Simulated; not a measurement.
**Geometry relaxation, with input and output: Ge16H2CF2 (part 1 of 3)**

- system: Ge16H2CF2 (slab, 21 atoms in the cell)
- method: DFT PBE+D3(BJ), scalar-relativistic, plane waves, PAW, no spin polarisation

The structure derives from an entry of the Crystallography Open Database. The input holds or restrains some coordinates. Forces given for the steps count only the free coordinates. It belongs to a series of runs on one base structure; here: 1 CH2F2 a cell, flat, over a top Ge site. Figures and captions count atoms from 1; the log counts them from 0 in places.

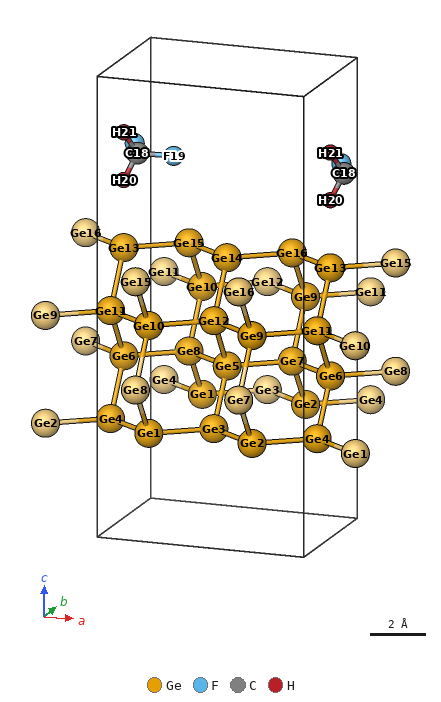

**Figure 1.** The input geometry (ball-and-stick view of the cell of the calculation, with the vacuum cut short, seen slightly off an axis; neighbours outside the cell are drawn fainter; atoms are numbered from 1 in the order of the input). An atom can appear more than once, as a periodic image.

**Input**
```yaml
crystal:
  lattice:
    - [8.0601468051, 0.0, 0.0]
    - [0.0, 5.6993844632, 0.0]
    - [0.0, 0.0, 25.8568101038]
  atoms:
    - { symbol: Ge, position: [0.25, 0.0, 0.3093962468] }
    - { symbol: Ge, position: [0.75, 0.0, 0.3093962468] }
    - { symbol: Ge, position: [0.5, 0.25, 0.3093962468] }
    - { symbol: Ge, position: [0.0, 0.25, 0.3093962468] }
    - { symbol: Ge, position: [0.5, 0.5, 0.3873268458] }
    - { symbol: Ge, position: [0.0, 0.5, 0.3873268458] }
    - { symbol: Ge, position: [0.75, 0.75, 0.3873268458] }
    - { symbol: Ge, position: [0.25, 0.75, 0.3873268458] }
    - { symbol: Ge, position: [0.75, -0.0021244944, 0.4679853265] }
    - { symbol: Ge, position: [0.25, -0.0021244944, 0.4679853265] }
    - { symbol: Ge, position: [0.0, 0.2521244944, 0.4679853265] }
    - { symbol: Ge, position: [0.5, 0.2521244944, 0.4679853265] }
    - { symbol: Ge, position: [0.0, 0.4985261284, 0.5464592319] }
    - { symbol: Ge, position: [0.5, 0.4985261284, 0.5464592319] }
    - { symbol: Ge, position: [0.25, 0.7514738716, 0.5464592319] }
    - { symbol: Ge, position: [0.75, 0.7514738716, 0.5464592319] }
    - { symbol: F, position: [-0.0296967842, 0.8164452102, 0.6808841662] }
    - { symbol: C, position: [0.0404373163, 0.5952744722, 0.6808841662] }
    - { symbol: F, position: [0.2112585164, 0.6150504188, 0.6808841662] }
    - { symbol: H, position: [0.0, 0.4985261284, 0.6458527761] }
    - { symbol: H, position: [0.0, 0.4985261284, 0.7159194237] }
basis:
  ecutwfc: 420
kpoints:
  mp_grid: { grid: [3, 4, 1] }
hamiltonian:
  xc: pbe
  dispersion: d3bj
scf:
  occupations: { method: gaussian, width: 0.1 }
output:
  forces: true
  eigenvalues: true
  write_density: true
  write_potential: true
  elf: true
  volumetric_format: npy
relax:
  adjacent_minimum: "off"
  f_tol: 0.04
  max_steps: 100
  constraints: [{ sites: [0, 1, 2, 3, 4, 5, 6, 7] }]
efield:
  axis: 3
  dipole_correction: true
  ramp_width: 0.04
```

Launched with:
```bash
dft run input.yaml --threads 4 --pin off --max-ram 10240MiB --backend cpu --events-out ev --progress --plain --runs-dir out
```

**What the program printed**
```
Engine: dft, x86_64-unknown-linux-gnu
Pseudopotentials: kind: paw
Pseudopotential: Ge, paw, valence charge 14, recommended cutoff 420 eV (normal), Ge.paw
Pseudopotential: F, paw, valence charge 7, recommended cutoff 420 eV (normal), F.paw
Pseudopotential: C, paw, valence charge 4, recommended cutoff 420 eV (normal), C.paw
Pseudopotential: H, paw, valence charge 1, recommended cutoff 420 eV (normal), H.paw
Functional definition: PBE
  parameter kappa = 0.804
  parameter beta = 0.06672455060314922
  exchange = pbe_x(kappa = kappa, mu = beta*pi^2/3)
  correlation = pbe_c(beta = beta)
Crystal: 21 atoms, lattice volume = 1187.807 Å³
Basis set: ecut = 420 eV, 23331 PW (Γ), exchange–correlation on 108×80×360 points (8 copies of the dense FFT grid, shifted against one another)
Bands: 147, of which v1, the nominal top of the filled ones, is band 122 counted from 1 (121 counted from 0)
Symmetry: 1 space group operations
Space group: P1 (ITA 1), of the structure as read, at distance tolerance 1.1e-4 Å
k-points: 7 of 12 (time reversal used)
Non-local potential: Ge, projectors of the file, l = 0: 2, l = 1: 2, l = 2: 3, l = 3: 1
Non-local potential: F, projectors of the file, l = 0: 2, l = 1: 2, l = 2: 1
Non-local potential: C, projectors of the file, l = 0: 2, l = 1: 2, l = 2: 1
Non-local potential: H, projectors of the file, l = 0: 2, l = 1: 1
PAW form: soft (Blöchl's): semilocal exchange-correlation on the pseudo side does not see the compensation charge
PAW one-centre angular grid: Ge, 590 points (default); XC on 64 Gauss nodes
PAW one-centre angular grid: F, 110 points (default); XC on 64 Gauss nodes
PAW one-centre angular grid: C, 110 points (default); XC on 64 Gauss nodes
PAW one-centre angular grid: H, 110 points (default); XC on 64 Gauss nodes
Initial density: superposition of atomic densities (neutral atoms: chi_scale 0, normalization atom), corrected by the library's trained network
Initial wavefunctions: pseudopotential atomic-orbital guess
Functional: x = pbe(κ = 0.804, μ = 0.2195149727645171), c = pbe(β = 0.06672455060314922)
SCF iter   1: F=—  HF=-70615.580458 eV  |F-HF|=—  |Δ(HF+E_count)|=         —  Δρ=2.32e-3  dr2=1.26e-1  ethr=1.77e-3  p=-0.021 e·Å  D=-3.22e-3 V/Å  ΔV_dip=0.08 eV  dr2_dipole=2.23e-3  V_vac-E_F(+/−)=4.69/4.61 eV  ⟨swp⟩=5.9  Hψ=4380  notcnv=0  defer=36
efield: sawtooth ramp at fractional position 0.9927 (placed from the atoms, in the widest stretch of the axis that holds none; the zero of the levels goes with the place), width 0.0400; the density the first Hamiltonian is built on has a dipole p = -0.021 e·Å; the dipole correction subtracts the counter field D = -3.22e-3 V/Å, which shifts the + side's vacuum level by +0.08 eV against the − side's; the planar-averaged density in the ramp window peaks in size at 4.0e-5 e/Å³
preconditioner: auto → LDOS  [insulator: Δε(μ)=0.115 eV  Ē_g=21.269 eV  σ=0.100 eV  W_gap=0.51  n_scr=182 (ndim 8)  ℏωp=16.8 eV  f_vac=0.600  D(μ)=6.26/eV (n_scr^D=18)  ε∞_Penn≈1.6  β→1.0]
SCF iter   2: F=—  HF=-70615.584672 eV  |F-HF|=—  |Δ(HF+E_count)|=   4.21e-3  Δρ=2.65e-3  dr2=9.56e-2  ethr=5.16e-5  p=0.038 e·Å  D=5.75e-3 V/Å  ΔV_dip=-0.15 eV  dr2_dipole=4.14e-3  V_vac-E_F(+/−)=4.41/4.56 eV  ⟨swp⟩=3.0  Hψ=2193  notcnv=0  defer=104
SCF iter   3: F=—  HF=-70615.564354 eV  |F-HF|=—  |Δ(HF+E_count)|=   2.03e-2  Δρ=1.04e-3  dr2=9.31e-3  ethr=3.92e-5  p=0.026 e·Å  D=3.96e-3 V/Å  ΔV_dip=-0.10 eV  dr2_dipole=6.92e-5  V_vac-E_F(+/−)=4.48/4.58 eV  ⟨swp⟩=3.0  Hψ=1884  notcnv=0  defer=104
SCF iter   4: F=—  HF=-70615.562635 eV  |F-HF|=—  |Δ(HF+E_count)|=   1.72e-3  Δρ=2.40e-4  dr2=8.92e-4  ethr=3.81e-6  p=0.029 e·Å  D=4.39e-3 V/Å  ΔV_dip=-0.11 eV  dr2_dipole=2.62e-5  V_vac-E_F(+/−)=4.46/4.57 eV  ⟨swp⟩=3.0  Hψ=1945  notcnv=0  defer=60
SCF iter   5: F=—  HF=-70615.562651 eV  |F-HF|=—  |Δ(HF+E_count)|=   1.53e-5  Δρ=6.13e-5  dr2=6.72e-5  ethr=3.66e-7  p=0.030 e·Å  D=4.62e-3 V/Å  ΔV_dip=-0.12 eV  dr2_dipole=6.45e-7  V_vac-E_F(+/−)=4.45/4.57 eV  ⟨swp⟩=2.0  Hψ=1776  notcnv=0  defer=60
SCF iter   6: F=-70615.562707 eV  HF=-70615.562703 eV  |F-HF|=4.68e-6  |Δ(HF+E_count)|=   5.22e-5  Δρ=1.79e-5  dr2=7.50e-6  ethr=1.64e-8  p=0.030 e·Å  D=4.63e-3 V/Å  ΔV_dip=-0.12 eV  dr2_dipole=6.32e-8  V_vac-E_F(+/−)=4.45/4.57 eV  ⟨swp⟩=20.4  Hψ=10360  notcnv=0
SCF 1 converged in 6 iterations: F = -70615.562707 eV  dr2 = 7.50e-6
  greatest PAW one-centre occupation: 0.998 electrons in one spin orbital (limit 2), on the Ge atom at site 14 (counted from 0), in its partial waves of l = 2
relax step   1: F+E_penalty+E_count = -70615.56270737 eV  Δ(F+E_penalty+E_count) = +0.000e0 eV  max|allowed force component| = 5.743e-1 eV/Å  Δτ_max = 0.0000 Å  (6 SCF iters, dr2 threshold 4.00e-5 eV, accepted)
Initial density: handed on by an earlier stage of this run
Initial wavefunctions: those handed on with the density
iter 1 solved again at ethr=1.07e-4 eV; its pass at ethr=3.10e-3 eV (dr2=2.61e-1 eV) is discarded
SCF iter   1: F=—  HF=-70615.605941 eV  |F-HF|=—  |Δ(HF+E_count)|=         —  Δρ=9.20e-3  dr2=2.59e-1  ethr=1.07e-4  p=0.030 e·Å  D=4.63e-3 V/Å  ΔV_dip=-0.12 eV  dr2_dipole=1.78e-4  V_vac-E_F(+/−)=4.45/4.57 eV  ⟨swp⟩=1.0  Hψ=3791  notcnv=0  defer=89
efield: sawtooth ramp at fractional position 0.9927 (handed on by an earlier solve), width 0.0400; the density the first Hamiltonian is built on has a dipole p = 0.030 e·Å; the dipole correction subtracts the counter field D = 4.63e-3 V/Å, which shifts the + side's vacuum level by -0.12 eV against the − side's; the planar-averaged density in the ramp window peaks in size at 1.4e-5 e/Å³
preconditioner: auto → LDOS  [insulator: Δε(μ)=0.119 eV  Ē_g=21.268 eV  σ=0.100 eV  W_gap=0.56  n_scr=182 (ndim 8)  ℏωp=16.8 eV  f_vac=0.599  D(μ)=6.62/eV (n_scr^D=18)  ε∞_Penn≈1.6  β→1.0]
SCF iter   2: F=—  HF=-70615.609209 eV  |F-HF|=—  |Δ(HF+E_count)|=   3.27e-3  Δρ=1.71e-3  dr2=3.99e-2  ethr=1.06e-4  p=-0.009 e·Å  D=-1.37e-3 V/Å  ΔV_dip=0.04 eV  dr2_dipole=7.32e-4  V_vac-E_F(+/−)=4.61/4.57 eV  ⟨swp⟩=3.0  Hψ=1832  notcnv=0  defer=89
SCF iter   3: F=—  HF=-70615.600762 eV  |F-HF|=—  |Δ(HF+E_count)|=   8.45e-3  Δρ=1.18e-3  dr2=1.28e-2  ethr=1.63e-5  p=0.041 e·Å  D=6.27e-3 V/Å  ΔV_dip=-0.16 eV  dr2_dipole=3.70e-4  V_vac-E_F(+/−)=4.41/4.57 eV  ⟨swp⟩=3.0  Hψ=2144  notcnv=0  defer=91
SCF iter   4: F=—  HF=-70615.597608 eV  |F-HF|=—  |Δ(HF+E_count)|=   3.15e-3  Δρ=2.34e-4  dr2=6.83e-4  ethr=5.24e-6  p=0.038 e·Å  D=5.78e-3 V/Å  ΔV_dip=-0.15 eV  dr2_dipole=2.35e-5  V_vac-E_F(+/−)=4.42/4.57 eV  ⟨swp⟩=3.0  Hψ=1738  notcnv=0  defer=91
SCF iter   5: F=—  HF=-70615.597436 eV  |F-HF|=—  |Δ(HF+E_count)|=   1.72e-4  Δρ=3.62e-5  dr2=1.08e-5  ethr=2.80e-7  p=0.034 e·Å  D=5.21e-3 V/Å  ΔV_dip=-0.13 eV  dr2_dipole=2.78e-7  V_vac-E_F(+/−)=4.44/4.57 eV  ⟨swp⟩=3.0  Hψ=1868  notcnv=0  defer=91
SCF iter   6: F=-70615.597438 eV  HF=-70615.597438 eV  |F-HF|=2.19e-7  |Δ(HF+E_count)|=   1.51e-6  Δρ=9.01e-6  dr2=1.24e-6  ethr=4.42e-9  p=0.033 e·Å  D=5.09e-3 V/Å  ΔV_dip=-0.13 eV  dr2_dipole=1.09e-7  V_vac-E_F(+/−)=4.44/4.57 eV  ⟨swp⟩=18.3  Hψ=9178  notcnv=0
SCF 2 converged in 6 iterations: F = -70615.597438 eV  dr2 = 1.24e-6
relax step   2: F+E_penalty+E_count = -70615.59743806 eV  Δ(F+E_penalty+E_count) = -3.473e-2 eV  max|allowed force component| = 1.732e-1 eV/Å  Δτ_max = 0.1938 Å  (6 SCF iters, dr2 threshold 2.06e-5 eV, accepted)
[... from here on the SCF iterations and repeated set-up lines of each step are left out, up to the last step ...]
SCF 3 converged in 6 iterations: F = -70615.601946 eV  dr2 = 6.82e-7
relax step   3: F+E_penalty+E_count = -70615.60194582 eV  Δ(F+E_penalty+E_count) = -4.508e-3 eV  max|allowed force component| = 4.373e-2 eV/Å  Δτ_max = 0.0610 Å  (6 SCF iters, dr2 threshold 1.87e-6 eV, accepted)
SCF 4 converged in 8 iterations: F = -70615.617805 eV  dr2 = 7.56e-8
relax step   4: F+E_penalty+E_count = -70615.61780516 eV  Δ(F+E_penalty+E_count) = -1.586e-2 eV  max|allowed force component| = 1.210e-1 eV/Å  Δτ_max = 0.1129 Å  (8 SCF iters, accepted)
SCF 5 converged in 10 iterations: F = -70615.682935 eV  dr2 = 1.82e-8
relax step   5: F+E_penalty+E_count = -70615.68293500 eV  Δ(F+E_penalty+E_count) = -6.513e-2 eV  max|allowed force component| = 2.079e-1 eV/Å  Δτ_max = 0.1924 Å  (10 SCF iters, accepted)
SCF 6 converged in 7 iterations: F = -70615.747994 eV  dr2 = 1.55e-5
relax step   6: F+E_penalty+E_count = -70615.74799398 eV  Δ(F+E_penalty+E_count) = -6.506e-2 eV  max|allowed force component| = 2.352e-1 eV/Å  Δτ_max = 0.2000 Å  (7 SCF iters, dr2 threshold 4.32e-5 eV, accepted)
SCF 7 converged in 7 iterations: F = -70615.776911 eV  dr2 = 7.13e-6
relax step   7: F+E_penalty+E_count = -70615.77691115 eV  Δ(F+E_penalty+E_count) = -2.892e-2 eV  max|allowed force component| = 1.681e-1 eV/Å  Δτ_max = 0.1720 Å  (7 SCF iters, dr2 threshold 5.53e-5 eV, accepted)
SCF 8 converged in 7 iterations: F = -70615.798817 eV  dr2 = 5.98e-6
relax step   8: F+E_penalty+E_count = -70615.79881745 eV  Δ(F+E_penalty+E_count) = -2.191e-2 eV  max|allowed force component| = 1.550e-1 eV/Å  Δτ_max = 0.1701 Å  (7 SCF iters, dr2 threshold 1.44e-5 eV, accepted)
SCF 9 converged in 6 iterations: F = -70615.808894 eV  dr2 = 1.20e-5
relax step   9: F+E_penalty+E_count = -70615.80889393 eV  Δ(F+E_penalty+E_count) = -1.008e-2 eV  max|allowed force component| = 1.196e-1 eV/Å  Δτ_max = 0.1540 Å  (6 SCF iters, dr2 threshold 1.23e-5 eV, accepted)
SCF 10 converged in 6 iterations: F = -70615.812723 eV  dr2 = 5.60e-6
relax step  10: F+E_penalty+E_count = -70615.81272336 eV  Δ(F+E_penalty+E_count) = -3.829e-3 eV  max|allowed force component| = 9.561e-2 eV/Å  Δτ_max = 0.0714 Å  (6 SCF iters, dr2 threshold 8.51e-6 eV, accepted)
SCF 11 converged in 7 iterations: F = -70615.813003 eV  dr2 = 7.75e-7
relax step  11: F+E_penalty+E_count = -70615.81300274 eV  Δ(F+E_penalty+E_count) = -2.794e-4 eV  max|allowed force component| = 7.825e-2 eV/Å  Δτ_max = 0.1016 Å  (7 SCF iters, dr2 threshold 5.44e-6 eV, accepted)
SCF 12 converged in 5 iterations: F = -70615.815449 eV  dr2 = 2.72e-6
relax step  12: F+E_penalty+E_count = -70615.81544860 eV  Δ(F+E_penalty+E_count) = -2.446e-3 eV  max|allowed force component| = 3.131e-2 eV/Å  Δτ_max = 0.0366 Å  (5 SCF iters, dr2 threshold 3.92e-6 eV, accepted)
SCF 13 converged in 4 iterations: F = -70615.815451 eV  dr2 = 6.72e-8
relax step  13: F+E_penalty+E_count = -70615.81545051 eV  Δ(F+E_penalty+E_count) = -1.909e-6 eV  max|allowed force component| = 3.190e-2 eV/Å  Δτ_max = 0.0000 Å  (4 SCF iters, accepted)
SCF 14 converged in 7 iterations: F = -70615.816467 eV  dr2 = 5.94e-8
relax step  14: F+E_penalty+E_count = -70615.81646712 eV  Δ(F+E_penalty+E_count) = -1.017e-3 eV  max|allowed force component| = 3.600e-2 eV/Å  Δτ_max = 0.0591 Å  (7 SCF iters, accepted)
SCF 15 converged in 7 iterations: F = -70615.816503 eV  dr2 = 4.84e-8
relax step  15: F+E_penalty+E_count = -70615.81650250 eV  Δ(F+E_penalty+E_count) = -3.538e-5 eV  max|allowed force component| = 1.596e-1 eV/Å  Δτ_max = 0.1166 Å  (7 SCF iters, accepted)
SCF 16 converged in 4 iterations: F = -70615.817996 eV  dr2 = 8.56e-6
relax step  16: F+E_penalty+E_count = -70615.81799632 eV  Δ(F+E_penalty+E_count) = -1.494e-3 eV  max|allowed force component| = 4.500e-2 eV/Å  Δτ_max = 0.0152 Å  (4 SCF iters, dr2 threshold 2.55e-5 eV, accepted)
SCF 17 converged in 7 iterations: F = -70615.818647 eV  dr2 = 6.31e-8
relax step  17: F+E_penalty+E_count = -70615.81864660 eV  Δ(F+E_penalty+E_count) = -6.503e-4 eV  max|allowed force component| = 1.654e-2 eV/Å  Δτ_max = 0.0452 Å  (7 SCF iters, accepted)
SCF 18 converged in 7 iterations: F = -70615.815727 eV  dr2 = 9.26e-8
relax step  18: F+E_penalty+E_count = -70615.81572676 eV  Δ(F+E_penalty+E_count) = +2.920e-3 eV  max|allowed force component| = 3.316e-1 eV/Å  Δτ_max = 0.1728 Å  (7 SCF iters, rejected (line search))
SCF 19 converged in 7 iterations: F = -70615.819317 eV  dr2 = 8.80e-8
relax step  19: F+E_penalty+E_count = -70615.81931721 eV  Δ(F+E_penalty+E_count) = -6.706e-4 eV  max|allowed force component| = 6.950e-2 eV/Å  Δτ_max = 0.0831 Å  (7 SCF iters, accepted)
SCF 20 converged in 7 iterations: F = -70615.819560 eV  dr2 = 6.87e-8
relax step  20: F+E_penalty+E_count = -70615.81955965 eV  Δ(F+E_penalty+E_count) = -2.424e-4 eV  max|allowed force component| = 1.329e-1 eV/Å  Δτ_max = 0.0813 Å  (7 SCF iters, accepted)
SCF 21 converged in 4 iterations: F = -70615.820249 eV  dr2 = 1.43e-5
relax step  21: F+E_penalty+E_count = -70615.82024886 eV  Δ(F+E_penalty+E_count) = -6.892e-4 eV  max|allowed force component| = 5.380e-2 eV/Å  Δτ_max = 0.0201 Å  (4 SCF iters, dr2 threshold 1.77e-5 eV, accepted)
SCF iter   1: F=—  HF=-70615.824961 eV  |F-HF|=—  |Δ(HF+E_count)|=         —  Δρ=4.56e-3  dr2=5.67e-2  ethr=1.82e-4  p=0.069 e·Å  D=1.05e-2 V/Å  ΔV_dip=-0.27 eV  dr2_dipole=5.74e-7  V_vac-E_F(+/−)=4.38/4.65 eV  ⟨swp⟩=4.0  Hψ=2402  notcnv=0  defer=115
efield: sawtooth ramp at fractional position 0.9927 (handed on by an earlier solve), width 0.0400; the density the first Hamiltonian is built on has a dipole p = 0.069 e·Å; the dipole correction subtracts the counter field D = 1.05e-2 V/Å, which shifts the + side's vacuum level by -0.27 eV against the − side's; the planar-averaged density in the ramp window peaks in size at 1.5e-5 e/Å³
preconditioner: auto → LDOS  [metal: Δε(μ)=0.050 eV  Ē_g=21.248 eV  σ=0.100 eV  W_gap=0.27  n_scr=182 (ndim 8)  ℏωp=16.8 eV  f_vac=0.601  D(μ)=11.85/eV (n_scr^D=42)  β→1.0]
SCF iter   2: F=—  HF=-70615.828561 eV  |F-HF|=—  |Δ(HF+E_count)|=   3.60e-3  Δρ=1.68e-3  dr2=2.40e-2  ethr=2.32e-5  p=0.067 e·Å  D=1.02e-2 V/Å  ΔV_dip=-0.26 eV  dr2_dipole=2.59e-6  V_vac-E_F(+/−)=4.39/4.65 eV  ⟨swp⟩=3.0  Hψ=2032  notcnv=0  defer=115
SCF iter   3: F=—  HF=-70615.823505 eV  |F-HF|=—  |Δ(HF+E_count)|=   5.06e-3  Δρ=1.02e-3  dr2=8.78e-3  ethr=9.85e-6  p=0.064 e·Å  D=9.75e-3 V/Å  ΔV_dip=-0.25 eV  dr2_dipole=1.08e-6  V_vac-E_F(+/−)=4.40/4.65 eV  ⟨swp⟩=3.0  Hψ=1899  notcnv=0  defer=115
SCF iter   4: F=—  HF=-70615.821015 eV  |F-HF|=—  |Δ(HF+E_count)|=   2.49e-3  Δρ=1.89e-4  dr2=3.53e-4  ethr=3.60e-6  p=0.065 e·Å  D=9.86e-3 V/Å  ΔV_dip=-0.25 eV  dr2_dipole=2.25e-7  V_vac-E_F(+/−)=4.40/4.65 eV  ⟨swp⟩=3.0  Hψ=1669  notcnv=0  defer=115
SCF iter   5: F=—  HF=-70615.820912 eV  |F-HF|=—  |Δ(HF+E_count)|=   1.03e-4  Δρ=5.20e-5  dr2=1.51e-5  ethr=1.45e-7  p=0.065 e·Å  D=9.94e-3 V/Å  ΔV_dip=-0.26 eV  dr2_dipole=5.69e-9  V_vac-E_F(+/−)=4.39/4.65 eV  ⟨swp⟩=2.0  Hψ=2042  notcnv=0  defer=115
SCF iter   6: F=—  HF=-70615.820993 eV  |F-HF|=—  |Δ(HF+E_count)|=   8.13e-5  Δρ=1.10e-5  dr2=7.36e-7  ethr=6.20e-9  p=0.065 e·Å  D=9.94e-3 V/Å  ΔV_dip=-0.26 eV  dr2_dipole=1.14e-9  V_vac-E_F(+/−)=4.39/4.65 eV  ⟨swp⟩=3.0  Hψ=1816  notcnv=0  defer=115
SCF iter   7: F=-70615.820993 eV  HF=-70615.820993 eV  |F-HF|=3.32e-8  |Δ(HF+E_count)|=   1.92e-8  Δρ=3.77e-6  dr2=9.55e-8  ethr=4.10e-11  p=0.065 e·Å  D=9.94e-3 V/Å  ΔV_dip=-0.26 eV  dr2_dipole=1.97e-9  V_vac-E_F(+/−)=4.39/4.65 eV  ⟨swp⟩=18.4  Hψ=8521  notcnv=0
SCF 22 converged in 7 iterations: F = -70615.820993 eV  dr2 = 9.55e-8
relax step  22: F+E_penalty+E_count = -70615.82099326 eV  Δ(F+E_penalty+E_count) = -7.444e-4 eV  max|allowed force component| = 7.191e-3 eV/Å  Δτ_max = 0.0935 Å  (7 SCF iters, accepted)
```

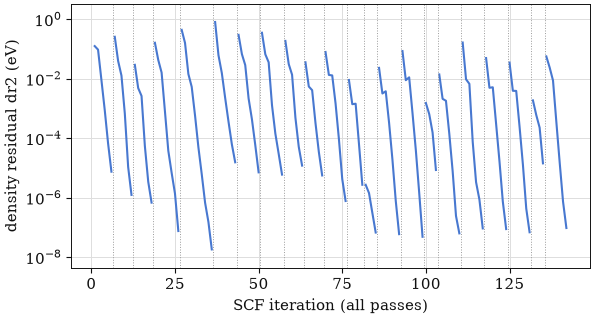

**Figure 2.** Convergence of the self-consistent field: density residual dr2 against the SCF iteration. The dotted lines part the SCF passes of the relaxation: geometry steps, rejected trials and re-solves on a re-selected basis. The 22 passes take 4 to 10 iterations each, 142 in all.

Run time: the PBE+D3(BJ) relaxation behind this (21 atoms in its input) needed 5.4 min of wall time on 4 threads of AMD EPYC 9R45 (Zen 5), with a peak memory of 3.8 GiB. The host was shared, and the program was a development build.
